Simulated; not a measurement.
**Single-point calculation of C$_{2}$H$_{4}$FInO (charge +3)**

- system: C$_{2}$H$_{4}$FInO, charge +3, multiplicity 2
- method: UKS HSE06/def2-mTZVPP

Some settings of this run were made unusual or wrong on purpose. The geometry comes from this level: PBE0-D4/def2-TZVP.

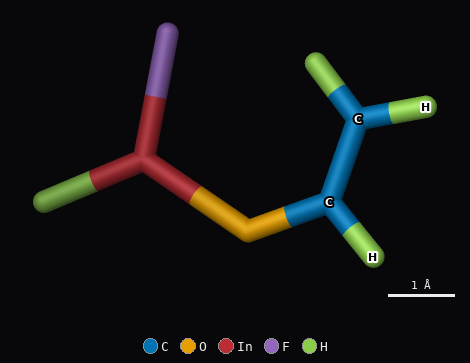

The input geometry (stick view, seen at a tilt). Sticks mark near contacts. Bond lengths as drawn: C–C 1.33 Å, C–H 1.08 to 1.09 Å, C–O 1.35 Å, F–In 1.95 Å, H–In 1.68 Å and In–O 1.98 Å.

### The input
```yaml
crystal:
  periodic: [false, false, false]
  atoms:
    - {symbol: C, position_ang: [1.482387, -0.230582, -0.134829]}
    - {symbol: C, position_ang: [0.524756, -1.115100, 0.122713]}
    - {symbol: O, position_ang: [-0.797965, -0.899377, 0.241600]}
    - {symbol: In, position_ang: [-1.759545, 0.824941, 0.069104]}
    - {symbol: F, position_ang: [-0.575202, 2.322808, -0.314659]}
    - {symbol: H, position_ang: [1.278061, 0.824646, -0.284784]}
    - {symbol: H, position_ang: [2.507703, -0.568869, -0.198887]}
    - {symbol: H, position_ang: [0.766111, -2.168161, 0.268034]}
    - {symbol: H, position_ang: [-3.426317, 1.009704, 0.231697]}
basis:
  gaussian: {orbitals: def2-mTZVPP, fitting: {mean_field: def2-universal-jkfit}}
total_charge: 3
magnetization: {spin_polarized: true, initial_magnetization: 1}
hamiltonian: {xc: {name: HSE06}}
accuracy: high
output: {forces: true}
```

Run on 4 threads of Intel Xeon, 15 GiB of memory available, shared host.

Launch command:
```bash
dft run in.yaml --threads 4 --pin off --events-out ev --progress --plain --max-ram 10444MiB
```

### Log
```
Functional definition: HSE06
  name "HSE06"
  cite "Heyd, Scuseria & Ernzerhof, J. Chem. Phys. 118, 8207 (2003) doi:10.1063/1.1564060"
  cite "Krukau, Vydrov, Izmaylov & Scuseria, J. Chem. Phys. 125, 224106 (2006) doi:10.1063/1.2404663"
  cite "Heyd & Scuseria, J. Chem. Phys. 120, 7274 (2004) doi:10.1063/1.1668634"
  cite "Ernzerhof & Perdew, J. Chem. Phys. 109, 3313 (1998) doi:10.1063/1.476928"
  cite "Perdew, Burke & Ernzerhof, Phys. Rev. Lett. 77, 3865 (1996) doi:10.1103/PhysRevLett.77.3865"
  parent pbe
  parameter a = 0.25
  parameter omega = 0.11/bohr
  # The whole range is PBE's own exchange, as in plane waves. The composition of these papers is wPBEh.
  exchange = pbe_x - a*pbe_x_sr(omega) + a*exact_x_sr(omega)
  correlation = pbe_c
594 factors; integrals over basis functions are off by at most 1.6e0 eV
594 factors; integrals over basis functions are off by at most 5.5e-9 eV
mean field evaluation 1: about -11971.1304 eV, gradient 1.1e2 eV
mean field evaluation 2: about -11564.2520 eV, gradient 2.3e2 eV
mean field evaluation 4: about -11854.7789 eV, gradient 1.5e2 eV
mean field evaluation 8: about -12024.1642 eV, gradient 8.9e0 eV
mean field evaluation 16: about -12024.7421 eV, gradient 6.0e-2 eV
mean field evaluation 32: about -12024.7421 eV, gradient 6.2e-6 eV
mean field evaluation 64: about -12022.4526 eV, gradient 6.8e0 eV
mean field -12024.74214620 eV, -441.9011232099 hartree, gradient 9.6e-8 eV, S^2 0.776687; 7 other end points of the search recorded, 0 dependent functions left out
the calculation of the forces begins
reference -12024.74215131 eV, -441.9011233976 hartree; 26, 25 occupied and 116, 117 virtual orbitals, 594 factors
Total energy: -12024.74215131 eV, -441.9011233976 hartree
Atom 0 at     1.482387    -0.230582    -0.134829 Å, force     4.730983     5.591164    -1.473724 eV/Å
Atom 1 at     0.524756    -1.115100     0.122713 Å, force   -10.016594    -6.471981     2.235999 eV/Å
Atom 2 at    -0.797965    -0.899377     0.241600 Å, force     6.847387    -1.903121    -0.485584 eV/Å
Atom 3 at    -1.759545     0.824941     0.069104 Å, force    -0.934517     2.374106    -0.281038 eV/Å
Atom 4 at    -0.575202     2.322808    -0.314659 Å, force     0.045699     0.023342    -0.009334 eV/Å
Atom 5 at     1.278061     0.824646    -0.284784 Å, force     0.274097     0.732541    -0.152330 eV/Å
Atom 6 at     2.507703    -0.568869    -0.198887 Å, force     1.011931    -0.203425    -0.084711 eV/Å
Atom 7 at     0.766111    -2.168161     0.268034 Å, force     0.053653    -0.567056     0.087579 eV/Å
Atom 8 at    -3.426317     1.009704     0.231697 Å, force    -2.012639     0.424431     0.163143 eV/Å
Dipole moment:     1.714347    -1.415946     0.032725 e Å
```

### What the run reported

```json
{"quantity": "outcome", "value": "converged"}
{"quantity": "total energy", "value": "−12024.7422 eV"}
{"quantity": "⟨S²⟩", "value": "0.777"}
{"quantity": "SCF solution under orbital rotations", "value": "stable"}
{"quantity": "largest force (length of the vector)", "value": "12.133 eV/Å"}
{"quantity": "wall time", "value": "9.5 s (CPU time 34 s)"}
{"quantity": "peak memory", "value": "0.57 GiB"}
```

### Diagnosis

A setting was made wrong on purpose: charge. The program still converged, but the numbers can't be taken as results for the intended system.
